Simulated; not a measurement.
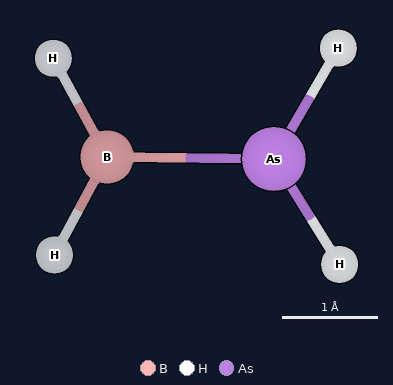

Figure 1. The input geometry (ball-and-stick view, seen at a tilt). Bond lengths as drawn: As–B 1.98 Å, As–H 1.51 Å and B–H 1.19 Å.

BAsH$_{4}$: single-point calculation

The run: single-point calculation of BAsH$_{4}$. Method and program: RKS r2SCAN-D4/def2-TZVPP.

The geometry comes from this level: PBE0-D4/def2-TZVP.

**Output**
```
Functional definition: r2SCAN
  name "r2SCAN"
  cite "Furness, Kaplan, Ning, Perdew & Sun, J. Phys. Chem. Lett. 11, 8208 (2020) doi:10.1021/acs.jpclett.0c02405"
  cite "Furness, Kaplan, Ning, Perdew & Sun, J. Phys. Chem. Lett. 11, 9248 (2020) doi:10.1021/acs.jpclett.0c03077"
  parent r2scan
  parameter k0 = 0.174
  parameter k1 = 0.065
  parameter a1 = 4.9479
  exchange = r2scan_x(k0 = k0, k1 = k1, a1 = a1)
  correlation = r2scan_c
778 factors; their error is unknown
mean field evaluation 1: about -61578.7507 eV, gradient 2.9e1 eV
mean field evaluation 2: about -61576.8267 eV, gradient 3.6e1 eV
mean field evaluation 4: about -61581.3064 eV, gradient 1.6e0 eV
mean field evaluation 8: about -61581.3010 eV, gradient 4.5e-2 eV
mean field -61581.30099729 eV, -2263.0710703454 hartree, gradient 6.8e-5 eV, S^2 0.000000; 0 other end points of the search recorded, 0 dependent functions left out
reference -61581.30100832 eV, -2263.0710707507 hartree; 21, 21 occupied and 114, 114 virtual orbitals, 778 factors
Total energy: -61581.31873516 eV, -2263.0717221999 hartree
```

This output came from the following input.

**Input**
```yaml
crystal:
  periodic: [false, false, false]
  atoms:
    - {symbol: B, position_ang: [-0.665857, 1.843529, -0.462464]}
    - {symbol: H, position_ang: [-0.018831, 2.667863, 0.107671]}
    - {symbol: H, position_ang: [-1.643950, 1.385495, 0.044239]}
    - {symbol: As, position_ang: [-0.270428, 1.435441, -2.358193]}
    - {symbol: H, position_ang: [-0.548283, -0.050348, -2.384767]}
    - {symbol: H, position_ang: [1.238943, 1.361191, -2.315933]}
basis:
  gaussian: {orbitals: def2-TZVPP}
hamiltonian: {xc: r2scan, dispersion: d4}
```

Launch command:
```bash
dft run in.yaml --threads 8 --pin off --events-out ev --progress --plain --max-ram 19148MiB
```

**Key numbers**

- outcome: converged
- total energy: −61581.3187 eV
- mean-field energy: −61581.3010 eV
- dispersion energy: −0.0177 eV
- SCF solution under orbital rotations: stable
- hardware: 8 threads of Intel Xeon, 31 GiB of memory available, shared host
- wall time: 0.85 s (CPU time 2.7 s)
- peak memory: 0.6 GiB
